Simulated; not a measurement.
# BP: a line through an energy map, part 2 of 2

One line of a two-coordinate grid on BP (P6_3mc, No. 186; 4 atoms in the cell): strain +e along z and -e/2 along x and y is varied, at amplitude of mode 4 (215 cm⁻¹) = −0.208 Å.

DFT PBE, scalar-relativistic, plane waves, PAW. The steps go on from the part before.

## Step 6: Grid point (−0.208 Å, 0.00 %)

input.yaml reads:

```yaml
crystal:
  lattice:
    - [3.1997587598, 0.0, 0.0]
    - [-1.5998793799, 2.771072372, 0.0]
    - [0.0, 0.0, 5.3055677954]
  atoms:
    - { symbol: B, position: [0.6055069694, 0.3333333333, 0.5003782292] }
    - { symbol: B, position: [0.3944930306, 0.6666666667, 0.0003782292] }
    - { symbol: P, position: [0.7316715672, 0.3333333333, 0.8746217708] }
    - { symbol: P, position: [0.2683284328, 0.6666666667, 0.3746217708] }
basis:
  ecutwfc: 520.0
kpoints:
  mp_grid: { grid: [12, 12, 6] }
hamiltonian:
  xc: pbe
  pseudopotentials: { kind: paw }
scf:
  occupations: { method: gaussian, width: 0.05 }
output:
  forces: true
  stress: true
  eigenvalues: true
```

The run is started by

```bash
dft run input.yaml --threads 1 --pin off --max-ram 2048MiB --backend cpu --events-out ev --progress --plain --runs-dir out
```

Output:

```text
[... 32 lines left out ...]
SCF 1 converged in 6 iterations: F = -1824.544632 eV  dr2 = 2.51e-9
SCF converged after 6 iterations
Free energy (F): -1824.544632 eV
Harris-Foulkes:  -1824.544632 eV  (|F-HF|=5.86e-10)
Internal energy: -1824.544632 eV  (E = F + TS)
E sigma→0 (E₀):  -1824.544632 eV
Fermi energy:    9.837085 eV
--- Per-component energies (eV) ---
  E_band       = 43.976908
  E_kinetic    = 241.628914
  E_local      = -134.224098  (includes V_loc(G=0)·N_el)
  E_nonlocal   = 89.946877
  E_hartree    = 33.642276
  E_xc         = -189.131681
  E_vxc        = -200.321856  (∫ρ·V_xc dr)
  E_paw        = -1295.831288  (= ΣΔE_a)
  E_vpaw       = -20.337359  (= ΣTr[D̂ρ^β])
  E_aug_tail   = -0.000002  (compensation charges beyond the density's cutoff)
  E_ewald      = -570.575630
  E_smearing   = -0.000000  (= −TS)
  E_closure    = -0.000000  (closes the sum)
  Σ components = -1824.544632   (vs F -1824.544632, Δ=0.00e0)
--- Forces (eV/Å), atoms counted from 1 ---
  atom   1  B      0.41861279    -0.03971290     0.15366672
  atom   2  B     -0.41861279     0.03971290     0.15366672
  atom   3  P     -1.13054142    -0.05702258    -0.15366016
  atom   4  P      1.13054142     0.05702258    -0.15366016
  max |Σ_I F_I| component: 1.31e-5 eV/Å
--- Stress (GPa, compression-positive) ---
       -1.850913       0.745999       0.000000
        0.745999       0.745636      -0.000000
        0.000000      -0.000000      -2.003519
  P = ⅓ Tr σ = -1.0363 GPa (-10.363 kbar)
--- Band table (eV; the first three rows and the last of 296) ---
  k-point 0: bands = ["-6.2269", "-3.0326", "0.2637", "7.3893", "7.6171", "8.9266", "9.3087", "9.3664", "12.2062", "12.5811", "12.5947", "13.2370"]
  k-point 1: bands = ["-6.1046", "-3.5082", "0.9654", "7.4678", "7.6875", "8.3157", "8.8071", "9.1860", "12.3545", "12.6821", "13.0220", "13.2995"]
  k-point 2: bands = ["-5.7411", "-4.3652", "2.4918", "6.3563", "7.7394", "7.9536", "8.4957", "8.7704", "12.6890", "12.9765", "13.2531", "13.5037"]
  k-point 295: bands = ["-2.3273", "-2.3273", "0.6415", "0.6415", "5.8642", "5.8642", "6.4066", "6.4066", "11.3855", "11.3855", "12.2599", "12.2599"]
```

Run time: 41 s. Hardware: 1 thread of Arm Neoverse N1, shared host; peak memory 0.53 GiB.

On the map this point reads 0.31 eV.

## Step 7: Grid point (−0.208 Å, 2.33 %)

Edit input.yaml of step 6 so:

```diff
@@ -2,5 +2,5 @@
   lattice:
-    - [3.1997587598, 0.0, 0.0]
-    - [-1.5998793799, 2.771072372, 0.0]
-    - [0.0, 0.0, 5.3055677954]
+    - [3.1624815703, 0.0, 0.0]
+    - [-1.5812407851, 2.7387893789, 0.0]
+    - [0.0, 0.0, 5.429187525]
   atoms:
```

The run is started by

```bash
dft run input.yaml --threads 1 --pin off --max-ram 2048MiB --backend cpu --events-out ev --progress --plain --runs-dir out
```

Output:

```text
[... 32 lines left out ...]
SCF 1 converged in 6 iterations: F = -1824.487730 eV  dr2 = 1.49e-9
SCF converged after 6 iterations
Free energy (F): -1824.487730 eV
Harris-Foulkes:  -1824.487730 eV  (|F-HF|=2.02e-10)
Internal energy: -1824.487730 eV  (E = F + TS)
E sigma→0 (E₀):  -1824.487730 eV
Fermi energy:    9.837853 eV
--- Per-component energies (eV) ---
  E_band       = 43.929203
  E_kinetic    = 241.866754
  E_local      = -134.857400  (includes V_loc(G=0)·N_el)
  E_nonlocal   = 90.034116
  E_hartree    = 33.815131
  E_xc         = -189.182846
  E_vxc        = -200.384745  (∫ρ·V_xc dr)
  E_paw        = -1295.856256  (= ΣΔE_a)
  E_vpaw       = -20.359686  (= ΣTr[D̂ρ^β])
  E_aug_tail   = -0.000002  (compensation charges beyond the density's cutoff)
  E_ewald      = -570.307227
  E_smearing   = -0.000000  (= −TS)
  E_closure    = 0.000000  (closes the sum)
  Σ components = -1824.487730   (vs F -1824.487730, Δ=0.00e0)
--- Forces (eV/Å), atoms counted from 1 ---
  atom   1  B      0.42964040    -0.03493586     0.28162850
  atom   2  B     -0.42964040     0.03493586     0.28162850
  atom   3  P     -1.13826702    -0.04636641    -0.28161849
  atom   4  P      1.13826702     0.04636641    -0.28161849
  max |Σ_I F_I| component: 2.00e-5 eV/Å
--- Stress (GPa, compression-positive) ---
        3.390057       0.797750       0.000000
        0.797749       5.908094       0.000000
        0.000000       0.000000     -10.521620
  P = ⅓ Tr σ = -0.4078 GPa (-4.078 kbar)
--- Band table (eV; the first three rows and the last of 296) ---
  k-point 0: bands = ["-6.2339", "-3.3334", "0.2822", "7.6340", "7.8432", "9.0082", "9.2077", "9.3983", "11.9116", "12.4884", "12.8520", "13.6622"]
  k-point 1: bands = ["-6.1191", "-3.7366", "0.9058", "7.6962", "7.8906", "8.0950", "8.9006", "9.2443", "12.6296", "12.6946", "12.9450", "13.6997"]
  k-point 2: bands = ["-5.7783", "-4.5036", "2.3268", "6.0797", "7.9442", "8.1430", "8.6218", "8.8813", "12.9730", "13.2237", "13.3727", "13.8245"]
  k-point 295: bands = ["-2.2643", "-2.2643", "0.6043", "0.6043", "5.9005", "5.9005", "6.3424", "6.3424", "11.3811", "11.3811", "12.0972", "12.0972"]
```

It took 43 s on 1 thread of Arm Neoverse N1, shared host; peak memory 0.53 GiB.

Energy on the map's scale: 0.37 eV.

## Step 8: Changed: xc lda, occupations.width 0.2, ecutwfc left out

Edit input.yaml of step 7 so:

```diff
@@ -10,4 +10,2 @@
     - { symbol: P, position: [0.2683284328, 0.6666666667, 0.3746217708] }
-basis:
-  ecutwfc: 520.0
 kpoints:
@@ -15,9 +13,9 @@
 hamiltonian:
-  xc: pbe
+  xc: lda
   pseudopotentials: { kind: paw }
 scf:
-  occupations: { method: gaussian, width: 0.05 }
+  occupations: { method: gaussian, width: 0.2 }
 output:
   forces: true
+  eigenvalues: true
   stress: true
-  eigenvalues: true
```

The run is started by

```bash
dft run input.yaml --threads 1 --pin off --max-ram 2048MiB --backend cpu --events-out ev --progress --plain --runs-dir out
```

Output:

```text
Warning: RAYON_NUM_THREADS=1 ignored (pool sized by the plan → 1); use --threads N
Engine: dft, aarch64-unknown-linux-gnu
Pseudopotentials: kind: paw
Pseudopotential: B, paw, valence charge 3, recommended cutoff 420 eV (normal), B.paw
Pseudopotential: P, paw, valence charge 5, recommended cutoff 420 eV (normal), P.paw
Functional definition: SPW92
  exchange = slater_x
  correlation = pw_c
Crystal: 4 atoms, lattice volume = 47.024 Å³
Basis set: ecut = 420 eV, 895 PW (Γ)
Bands: 12, of which v1, the nominal top of the filled ones, is band 8 counted from 1 (7 counted from 0)
Symmetry: 2 space group operations
Space group: P21 (ITA 4), of the structure as read, at distance tolerance 3.6e-5 Å
k-points: 296 of 864 (time reversal used)
Non-local potential: B, projectors of the file, l = 0: 2, l = 1: 2, l = 2: 1
Non-local potential: P, projectors of the file, l = 0: 2, l = 1: 2, l = 2: 2
PAW form: soft (Blöchl's): semilocal exchange-correlation on the pseudo side does not see the compensation charge
PAW frozen core: B, regenerated for the run's functional, and the local potential with it (the file was generated under x = pbe(κ = 0.804, μ = 0.2195149727645171), c = pbe(β = 0.06672455060314922))
PAW frozen core: P, regenerated for the run's functional, and the local potential with it (the file was generated under x = pbe(κ = 0.804, μ = 0.2195149727645171), c = pbe(β = 0.06672455060314922))
PAW one-centre angular grid: B, 110 points (default); XC on 64 Gauss nodes
PAW one-centre angular grid: P, 110 points (default); XC on 64 Gauss nodes
Initial density: superposition of atomic densities (neutral atoms: chi_scale 0, normalization atom), corrected by the library's trained network
Initial wavefunctions: pseudopotential atomic-orbital guess
Functional: x = slater, c = lda
SCF iter   1: F=—  HF=-1752.840334 eV  |F-HF|=—  |Δ(HF+E_count)|=         —  Δρ=5.06e-3  dr2=9.15e-3  ethr=1.77e-3  ⟨swp⟩=5.7  Hψ=24390  notcnv=0
preconditioner: auto → none  [insulator: Δε(μ)=0.777 eV  Ē_g=10.480 eV  σ=0.200 eV  W_gap=0.99  n_scr=2 (ndim 8)  ℏωp=21.7 eV  f_vac=0.000  D(μ)=0.00/eV (n_scr^D=0)  ε∞_Penn≈5.3]
SCF iter   2: F=—  HF=-1752.838690 eV  |F-HF|=—  |Δ(HF+E_count)|=   1.64e-3  Δρ=2.18e-3  dr2=1.26e-3  ethr=5.72e-5  ⟨swp⟩=2.1  Hψ=8238  notcnv=0
SCF iter   3: F=—  HF=-1752.838435 eV  |F-HF|=—  |Δ(HF+E_count)|=   2.54e-4  Δρ=9.15e-4  dr2=2.00e-4  ethr=7.87e-6  ⟨swp⟩=2.8  Hψ=5905  notcnv=0
SCF iter   4: F=—  HF=-1752.838407 eV  |F-HF|=—  |Δ(HF+E_count)|=   2.84e-5  Δρ=7.53e-5  dr2=1.87e-6  ethr=1.25e-6  ⟨swp⟩=1.2  Hψ=3841  notcnv=0
SCF iter   5: F=—  HF=-1752.838408 eV  |F-HF|=—  |Δ(HF+E_count)|=   5.24e-7  Δρ=1.59e-5  dr2=5.53e-8  ethr=1.17e-8  ⟨swp⟩=2.1  Hψ=5869  notcnv=0
SCF iter   6: F=-1752.838408 eV  HF=-1752.838408 eV  |F-HF|=1.59e-10  |Δ(HF+E_count)|=   6.56e-9  Δρ=2.31e-6  dr2=1.32e-9  ethr=3.45e-10  ⟨swp⟩=5.0  Hψ=20324  notcnv=0
SCF 1 converged in 6 iterations: F = -1752.838408 eV  dr2 = 1.32e-9
SCF converged after 6 iterations
Free energy (F): -1752.838408 eV
Harris-Foulkes:  -1752.838408 eV  (|F-HF|=1.59e-10)
Internal energy: -1752.838398 eV  (E = F + TS)
E sigma→0 (E₀):  -1752.838403 eV
Entropy (-TS):   -0.000009 eV (-0.002 meV/atom)
Fermi energy:    9.564809 eV
--- Per-component energies (eV) ---
  E_band       = 41.074284
  E_kinetic    = 242.589259
  E_local      = -139.274919  (includes V_loc(G=0)·N_el)
  E_nonlocal   = 93.717679
  E_hartree    = 33.663120
  E_xc         = -188.318536
  E_vxc        = -200.479267  (∫ρ·V_xc dr)
  E_paw        = -1225.234145  (= ΣΔE_a)
  E_vpaw       = -22.804711  (= ΣTr[D̂ρ^β])
  E_aug_tail   = -0.000001  (compensation charges beyond the density's cutoff)
  E_ewald      = -570.307227
  E_core_change = 0.326372  (= ΣΔE_core)
  E_smearing   = -0.000009  (= −TS)
  E_closure    = 0.000000  (closes the sum)
  Σ components = -1752.838408   (vs F -1752.838408, Δ=0.00e0)
--- Forces (eV/Å), atoms counted from 1 ---
  atom   1  B      0.44647790    -0.03329681     0.24058630
  atom   2  B     -0.44647790     0.03329681     0.24058630
  atom   3  P     -1.12178704    -0.04399561    -0.24058270
  atom   4  P      1.12178704     0.04399561    -0.24058270
  max |Σ_I F_I| component: 7.21e-6 eV/Å
--- Stress (GPa, compression-positive) ---
       -3.087799       0.710527       0.000000
        0.710527      -0.572738       0.000000
        0.000000       0.000000     -16.256151
  P = ⅓ Tr σ = -6.6389 GPa (-66.389 kbar)
--- Band table (eV; the first three rows and the last of 296) ---
  k-point 0: bands = ["-6.3790", "-3.4728", "0.0918", "7.4361", "7.6433", "8.7968", "8.9990", "9.1901", "11.6723", "12.2511", "12.6174", "13.4426"]
  k-point 1: bands = ["-6.2643", "-3.8793", "0.7179", "7.4972", "7.6881", "7.8942", "8.6905", "9.0370", "12.3921", "12.4453", "12.7103", "13.4761"]
  k-point 2: bands = ["-5.9238", "-4.6489", "2.1394", "5.8834", "7.7441", "7.9416", "8.4150", "8.6758", "12.7358", "12.9871", "13.1199", "13.5905"]
  k-point 295: bands = ["-2.4168", "-2.4168", "0.4462", "0.4462", "5.7033", "5.7033", "6.1454", "6.1454", "11.1017", "11.1017", "11.8611", "11.8611"]
```

Wall time 28 s (1 thread of Arm Neoverse N1, shared host); peak memory 0.45 GiB.

| run | ending | energy change | pressure (GPa) | gap (eV) | force (eV/Å) | cycles | time |
| --- | --- | --- | --- | --- | --- | --- | --- |
| step 7 | converged | - | -0.4 | 0.88 | 1.17 | 6 | 43 s |
| variant | converged | not comparable | -6.6 | 0.78 | 1.15 | 6 | 28 s |

Total energies don't compare across a change of functional; the pressure goes from -0.4 to -6.6 GPa, the gap on the mesh goes from 0.88 to 0.78 eV and the largest force goes from 1.17 to 1.15 eV/Å. The smearing and cutoff changed too. Cost: 28 s against 43 s.

## Step 9: Grid point (−0.208 Å, 4.67 %)

Edit input.yaml of step 7 so:

```diff
@@ -2,5 +2,5 @@
   lattice:
-    - [3.1624815703, 0.0, 0.0]
-    - [-1.5812407851, 2.7387893789, 0.0]
-    - [0.0, 0.0, 5.429187525]
+    - [3.1250443928, 0.0, 0.0]
+    - [-1.5625221964, 2.7063678321, 0.0]
+    - [0.0, 0.0, 5.5533378114]
   atoms:
```

The run is started by

```bash
dft run input.yaml --threads 1 --pin off --max-ram 2048MiB --backend cpu --events-out ev --progress --plain --runs-dir out
```

Output:

```text
[... 32 lines left out ...]
SCF 1 converged in 6 iterations: F = -1824.341377 eV  dr2 = 1.55e-9
SCF converged after 6 iterations
Free energy (F): -1824.341377 eV
Harris-Foulkes:  -1824.341377 eV  (|F-HF|=8.02e-10)
Internal energy: -1824.341377 eV  (E = F + TS)
E sigma→0 (E₀):  -1824.341377 eV
Fermi energy:    9.858125 eV
--- Per-component energies (eV) ---
  E_band       = 44.028188
  E_kinetic    = 242.356173
  E_local      = -136.085260  (includes V_loc(G=0)·N_el)
  E_nonlocal   = 90.189547
  E_hartree    = 34.242577
  E_xc         = -189.291456
  E_vxc        = -200.520614  (∫ρ·V_xc dr)
  E_paw        = -1295.898025  (= ΣΔE_a)
  E_vpaw       = -20.396727  (= ΣTr[D̂ρ^β])
  E_aug_tail   = -0.000002  (compensation charges beyond the density's cutoff)
  E_ewald      = -569.854930
  E_smearing   = -0.000000  (= −TS)
  E_closure    = 0.000000  (closes the sum)
  Σ components = -1824.341377   (vs F -1824.341377, Δ=0.00e0)
--- Forces (eV/Å), atoms counted from 1 ---
  atom   1  B      0.42380464    -0.03160276     0.34912817
  atom   2  B     -0.42380464     0.03160276     0.34912817
  atom   3  P     -1.13166145    -0.03850014    -0.34911367
  atom   4  P      1.13166145     0.03850014    -0.34911367
  max |Σ_I F_I| component: 2.90e-5 eV/Å
--- Stress (GPa, compression-positive) ---
        8.994459       0.875034       0.000000
        0.875033      11.396165       0.000000
        0.000000       0.000000     -17.857797
  P = ⅓ Tr σ = 0.8443 GPa (8.443 kbar)
--- Band table (eV; the first three rows and the last of 296) ---
  k-point 0: bands = ["-6.2465", "-3.6190", "0.3049", "7.8868", "8.0790", "9.0743", "9.1061", "9.4578", "11.2514", "12.7759", "13.1187", "14.1269"]
  k-point 1: bands = ["-6.1389", "-3.9614", "0.8613", "7.7474", "7.9797", "8.1589", "9.0110", "9.3265", "12.3249", "12.9066", "13.2116", "14.1439"]
  k-point 2: bands = ["-5.8203", "-4.6444", "2.1810", "5.8006", "8.1627", "8.3486", "8.7644", "9.0106", "13.2384", "13.4338", "13.4779", "14.1931"]
  k-point 295: bands = ["-2.2007", "-2.2007", "0.5677", "0.5677", "5.9114", "5.9114", "6.3407", "6.3407", "11.2645", "11.2645", "12.0937", "12.0937"]
```

It took 43 s on 1 thread of Arm Neoverse N1, shared host; peak memory 0.53 GiB.

On the map this point reads 0.51 eV.

## Step 10: The run at (−0.208 Å, 7.00 %)

Edit input.yaml of step 9 so:

```diff
@@ -2,5 +2,5 @@
   lattice:
-    - [3.1250443928, 0.0, 0.0]
-    - [-1.5625221964, 2.7063678321, 0.0]
-    - [0.0, 0.0, 5.5533378114]
+    - [3.0877672032, 0.0, 0.0]
+    - [-1.5438836016, 2.674084839, 0.0]
+    - [0.0, 0.0, 5.6769575411]
   atoms:
```

The run is started by

```bash
dft run input.yaml --threads 1 --pin off --max-ram 2048MiB --backend cpu --events-out ev --progress --plain --runs-dir out
```

Output:

```text
Warning: RAYON_NUM_THREADS=1 ignored (pool sized by the plan → 1); use --threads N
Engine: dft, aarch64-unknown-linux-gnu
Pseudopotentials: kind: paw
Pseudopotential: B, paw, valence charge 3, recommended cutoff 420 eV (normal), B.paw
Pseudopotential: P, paw, valence charge 5, recommended cutoff 420 eV (normal), P.paw
Functional definition: PBE
  parameter kappa = 0.804
  parameter beta = 0.06672455060314922
  exchange = pbe_x(kappa = kappa, mu = beta*pi^2/3)
  correlation = pbe_c(beta = beta)
Crystal: 4 atoms, lattice volume = 46.874 Å³
Basis set: ecut = 520 eV, 1269 PW (Γ), exchange–correlation on 48×48×90 points (8 copies of the dense FFT grid, shifted against one another)
Bands: 12, of which v1, the nominal top of the filled ones, is band 8 counted from 1 (7 counted from 0)
Symmetry: 2 space group operations
Space group: P21 (ITA 4), of the structure as read, at distance tolerance 3.6e-5 Å
k-points: 296 of 864 (time reversal used)
Non-local potential: B, projectors of the file, l = 0: 2, l = 1: 2, l = 2: 1
Non-local potential: P, projectors of the file, l = 0: 2, l = 1: 2, l = 2: 2
PAW form: soft (Blöchl's): semilocal exchange-correlation on the pseudo side does not see the compensation charge
PAW one-centre angular grid: B, 110 points (default); XC on 64 Gauss nodes
PAW one-centre angular grid: P, 110 points (default); XC on 64 Gauss nodes
Initial density: superposition of atomic densities (neutral atoms: chi_scale 0, normalization atom), corrected by the library's trained network
Initial wavefunctions: pseudopotential atomic-orbital guess
Functional: x = pbe(κ = 0.804, μ = 0.2195149727645171), c = pbe(β = 0.06672455060314922)
SCF iter   1: F=—  HF=-1824.112828 eV  |F-HF|=—  |Δ(HF+E_count)|=         —  Δρ=2.20e-3  dr2=1.70e-3  ethr=1.77e-3  ⟨swp⟩=6.2  Hψ=26215  notcnv=0
preconditioner: auto → none  [insulator: Δε(μ)=0.719 eV  Ē_g=10.517 eV  σ=0.050 eV  W_gap=1.00  n_scr=4 (ndim 8)  ℏωp=21.7 eV  f_vac=0.000  D(μ)=0.00/eV (n_scr^D=0)  ε∞_Penn≈5.3]
SCF iter   2: F=—  HF=-1824.113417 eV  |F-HF|=—  |Δ(HF+E_count)|=   5.90e-4  Δρ=9.05e-4  dr2=1.96e-4  ethr=1.06e-5  ⟨swp⟩=2.6  Hψ=8309  notcnv=0
SCF iter   3: F=—  HF=-1824.113619 eV  |F-HF|=—  |Δ(HF+E_count)|=   2.01e-4  Δρ=2.35e-4  dr2=1.44e-5  ethr=1.23e-6  ⟨swp⟩=2.6  Hψ=5810  notcnv=0
SCF iter   4: F=—  HF=-1824.113637 eV  |F-HF|=—  |Δ(HF+E_count)|=   1.81e-5  Δρ=6.02e-5  dr2=6.79e-7  ethr=8.98e-8  ⟨swp⟩=2.8  Hψ=5966  notcnv=0
iter 5 did not close the SCF: its close was put off for the readings that it lacked (scf_convergence_deferred on its scf_iter line)
SCF iter   5: F=-1824.113639 eV  HF=-1824.113639 eV  |F-HF|=1.86e-8  |Δ(HF+E_count)|=   1.76e-6  Δρ=6.91e-6  dr2=1.00e-8  ethr=4.24e-9  ⟨swp⟩=2.0  Hψ=5807  notcnv=0
SCF iter   6: F=-1824.113639 eV  HF=-1824.113639 eV  |F-HF|=4.74e-10  |Δ(HF+E_count)|=   2.05e-8  Δρ=1.20e-6  dr2=4.09e-10  ethr=6.25e-11  ⟨swp⟩=3.2  Hψ=17976  notcnv=0
SCF 1 converged in 6 iterations: F = -1824.113639 eV  dr2 = 4.09e-10
SCF converged after 6 iterations
Free energy (F): -1824.113639 eV
Harris-Foulkes:  -1824.113639 eV  (|F-HF|=4.74e-10)
Internal energy: -1824.113639 eV  (E = F + TS)
E sigma→0 (E₀):  -1824.113639 eV
Fermi energy:    9.897680 eV
--- Per-component energies (eV) ---
  E_band       = 44.274036
  E_kinetic    = 243.079208
  E_local      = -137.888536  (includes V_loc(G=0)·N_el)
  E_nonlocal   = 90.403803
  E_hartree    = 34.925792
  E_xc         = -189.454128
  E_vxc        = -200.725415  (∫ρ·V_xc dr)
  E_paw        = -1295.954486  (= ΣΔE_a)
  E_vpaw       = -20.446568  (= ΣTr[D̂ρ^β])
  E_aug_tail   = -0.000002  (compensation charges beyond the density's cutoff)
  E_ewald      = -569.225290
  E_smearing   = -0.000000  (= −TS)
  E_closure    = 0.000000  (closes the sum)
  Σ components = -1824.113639   (vs F -1824.113639, Δ=0.00e0)
--- Forces (eV/Å), atoms counted from 1 ---
  atom   1  B      0.40535456    -0.02938449     0.36692018
  atom   2  B     -0.40535456     0.02938449     0.36692018
  atom   3  P     -1.11429372    -0.03294620    -0.36690742
  atom   4  P      1.11429372     0.03294620    -0.36690742
  max |Σ_I F_I| component: 2.55e-5 eV/Å
--- Stress (GPa, compression-positive) ---
       14.907798       0.972775       0.000000
        0.972774      17.168542       0.000000
        0.000000       0.000000     -24.084679
  P = ⅓ Tr σ = 2.6639 GPa (26.639 kbar)
--- Band table (eV; the first three rows and the last of 296) ---
  k-point 0: bands = ["-6.2645", "-3.8876", "0.3302", "8.1463", "8.3225", "8.9166", "9.2229", "9.5449", "10.6210", "13.0707", "13.3953", "14.6141"]
  k-point 1: bands = ["-6.1638", "-4.1794", "0.8294", "7.4850", "8.2179", "8.3915", "9.1398", "9.4328", "11.9289", "13.1901", "13.4841", "14.6108"]
  k-point 2: bands = ["-5.8668", "-4.7857", "2.0538", "5.5289", "8.3926", "8.5678", "8.9236", "9.1586", "13.3972", "13.5009", "13.7348", "14.4560"]
  k-point 295: bands = ["-2.1367", "-2.1367", "0.5323", "0.5323", "5.9028", "5.9028", "6.3961", "6.3961", "11.0861", "11.0861", "12.1959", "12.1959"]
```

Wall time 40 s (1 thread of Arm Neoverse N1, shared host); peak memory 0.53 GiB.

Energy on the map's scale: 0.74 eV.

## Step 11: The line in numbers

What follows sums up all 2 parts.

```
strain +e along z and -e/2 along x and y (%)  step  energy (eV)  slope (eV per %)  pressure (GPa)  band gap on the k-mesh (eV)  largest force on an atom (eV/Å)
                                       −7.00     3         0.76             −0.14            1.37                         0.72                            1.217
                                       −4.67     4         0.50             −0.09           −0.21                         0.93                            1.108
                                       −2.33     5         0.35             −0.04           −0.99                         0.98                            1.107
                                        0.00     6         0.31              0.00           −1.04                         0.94                            1.142
                                        2.33     7         0.37              0.04           −0.41                         0.88                            1.174
                                        4.67     9         0.51              0.08            0.84                         0.80                            1.185
                                        7.00    10         0.74              0.11            2.66                         0.71                            1.174
```

Energies count from the relaxed high-symmetry cell. Slopes come from the forces (and the stress, where the cell changes), not from differences of energies.

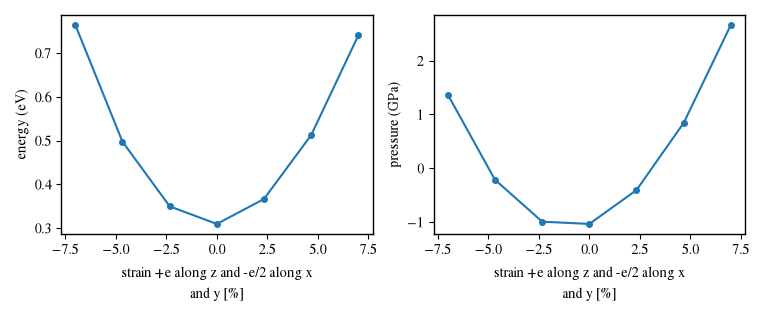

Energy and pressure along the line.

```
                                                                              run                                                                                            outcome
step 8, run with xc lda, occupations.width 0.2, ecutwfc left out (against step 7)  converged; the pressure goes from -0.4 to -6.6 GPa; the gap on the mesh goes from 0.88 to 0.78 eV
```

In words: The lowest point of the line is at 0.00 %, 0.31 eV from the zero. Energies and slopes round the minimum, fitted together, put the minimum at −0.233 %, with a curvature of about 0.018 eV per %². The highest point computed, at −7.00 %, lies 0.45 eV above the lowest. This is one cut through a surface in two coordinates; the map's lowest point lies off it.

These are semilocal Kohn-Sham gaps, which aren't the measured quantity. Such gaps usually fall short of the measured ones.
